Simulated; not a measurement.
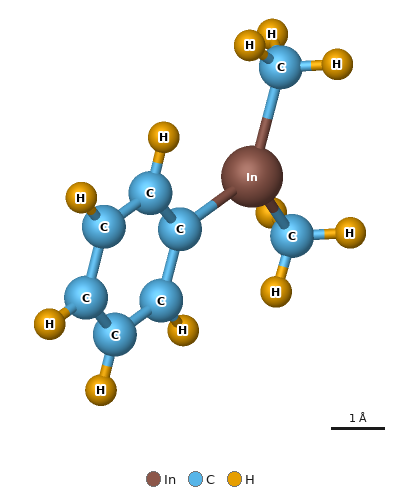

**Figure 1.** The input geometry (ball-and-stick view, seen at a tilt). Sticks mark near contacts.

C8H11In: single-point calculation

- system: C8H11In
- method: RKS PBE0-D4/def2-TZVP

The geometry comes from this level: PBE-D4/def2-SVP.

## The input
```yaml
crystal:
  periodic: [false, false, false]
  atoms:
    - {symbol: In, position_ang: [0.806736, 1.427147, -0.003143]}
    - {symbol: C, position_ang: [2.776547, 1.508251, 0.945514]}
    - {symbol: H, position_ang: [3.012252, 0.561546, 1.468730]}
    - {symbol: H, position_ang: [2.819909, 2.343661, 1.672402]}
    - {symbol: H, position_ang: [3.551572, 1.689774, 0.173384]}
    - {symbol: C, position_ang: [-0.142222, 3.153525, -0.955220]}
    - {symbol: H, position_ang: [-1.072496, 2.864095, -1.480978]}
    - {symbol: H, position_ang: [0.552448, 3.622058, -1.680579]}
    - {symbol: H, position_ang: [-0.390981, 3.911764, -0.185085]}
    - {symbol: C, position_ang: [-0.266233, -0.471302, 0.001041]}
    - {symbol: C, position_ang: [-1.522167, -0.600315, -0.634560]}
    - {symbol: C, position_ang: [-2.215870, -1.821803, -0.635041]}
    - {symbol: C, position_ang: [-1.662646, -2.941866, 0.006368]}
    - {symbol: C, position_ang: [-0.416326, -2.836224, 0.644701]}
    - {symbol: C, position_ang: [0.272506, -1.612005, 0.638738]}
    - {symbol: H, position_ang: [-1.975261, 0.267488, -1.143271]}
    - {symbol: H, position_ang: [-3.193347, -1.901630, -1.136820]}
    - {symbol: H, position_ang: [-2.204648, -3.900459, 0.008677]}
    - {symbol: H, position_ang: [0.020086, -3.713051, 1.148952]}
    - {symbol: H, position_ang: [1.250120, -1.550654, 1.146192]}
basis:
  gaussian: {orbitals: def2-TZVP, initial_orbitals: start.molden}
hamiltonian: {xc: pbe0, dispersion: d4}
scf: {omitted_lower_state_checks: [starts]}
output: {orbitals: {seedname: orbitals}}
```

Run on 4 threads of Arm Neoverse V2, 23 GiB of memory available, shared host.

Launch command:
```bash
dft run in.yaml --threads 4 --pin off --events-out ev --progress --plain --max-ram 6963MiB
```

## The program's output
```
Functional definition: PBE0
  name "PBE0"
  cite "Adamo & Barone, J. Chem. Phys. 110, 6158 (1999) doi:10.1063/1.478522"
  cite "Perdew, Burke & Ernzerhof, Phys. Rev. Lett. 77, 3865 (1996) doi:10.1103/PhysRevLett.77.3865"
  parent pbe
  parameter a = 0.25
  parameter kappa = 0.804
  parameter beta = 0.06672455060314922
  exchange = (1 - a)*pbe_x(kappa = kappa, mu = beta*pi^2/3) + a*exact_x
  correlation = pbe_c(beta = beta)
these checks for a lower state are left out or cut short: starts
2405 factors; their error is unknown
mean field evaluation 1: about -13637.2748 eV, gradient 1.3e2 eV
mean field evaluation 2: about -13641.3563 eV, gradient 3.9e0 eV
mean field evaluation 4: about -13641.4297 eV, gradient 7.2e-1 eV
mean field evaluation 8: about -13641.4304 eV, gradient 2.5e-5 eV
mean field -13641.43043932 eV, -501.3133221512 hartree, gradient 2.5e-5 eV, S^2 0.000000; 0 other end points of the search recorded, 0 dependent functions left out
reference -13641.43048501 eV, -501.3133238305 hartree; 40, 40 occupied and 324, 324 virtual orbitals, 2405 factors
Total energy: -13641.89133540 eV, -501.3302597698 hartree
Checks for a lower state left out: starts
```

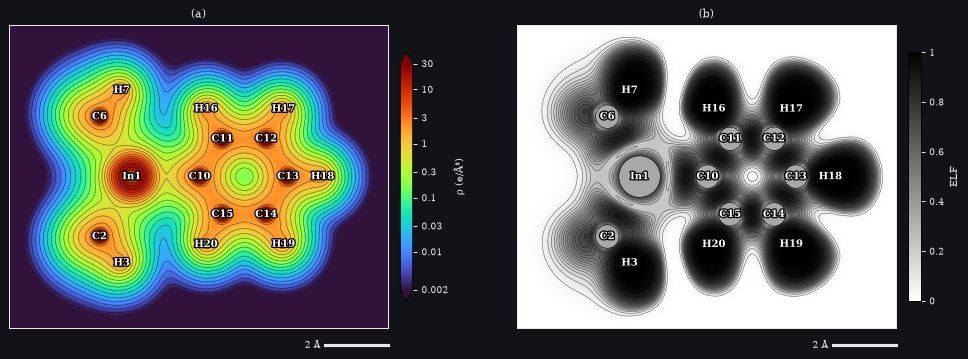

**Figure 2.** (a) electron density; (b) electron localisation function on the plane of atoms C14, C13 and H18. Grey discs, where drawn, cover atomic cores. The section cuts through In, C and H sites.

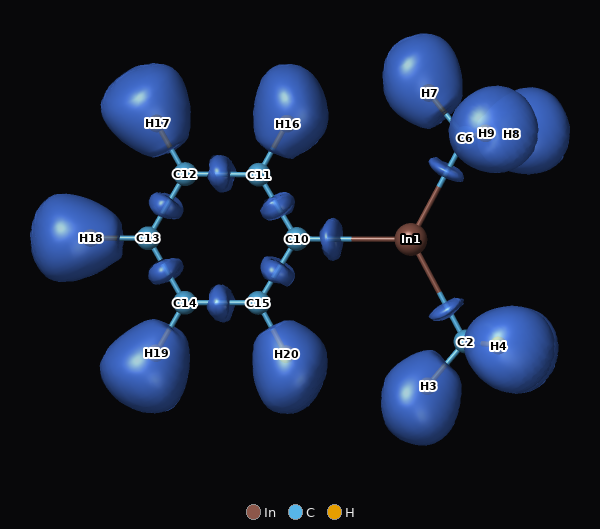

**Figure 3.** Isosurface of the electron localisation function at 0.85 (blue), seen at a tilt. Core shells and regions of very low density are left out. Along the contacts the grid gives the following. C–In (2.18 Å): the ELF peaks at about 0.95 in the valence shell of C, 0.7 Å from its nucleus, and drops to about 0.20 between the two atoms.

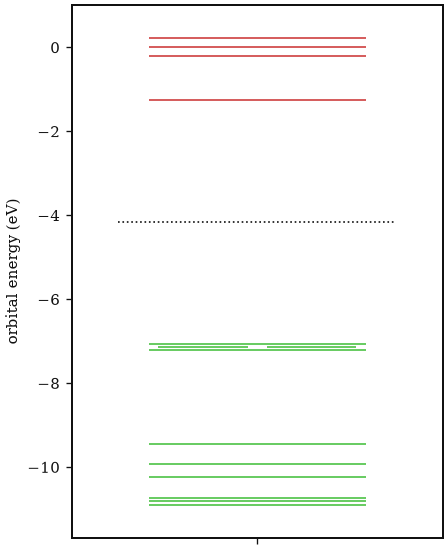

**Figure 4.** Orbital energies near the frontier; the dotted line parts filled from empty levels, and levels within 0.02 eV of each other stand side by side. Highest filled −7.06 eV, lowest empty −1.25 eV, 5.81 eV apart.

## Key numbers

```tsv
quantity	value
outcome	converged
total energy	−13641.8913 eV
mean-field energy	−13641.4305 eV
dispersion energy	−0.4609 eV
SCF solution under orbital rotations	stable
HOMO	−7.06 eV
LUMO	−1.25 eV
wall time	11 s (CPU time 42 s)
peak memory	1.7 GiB
```
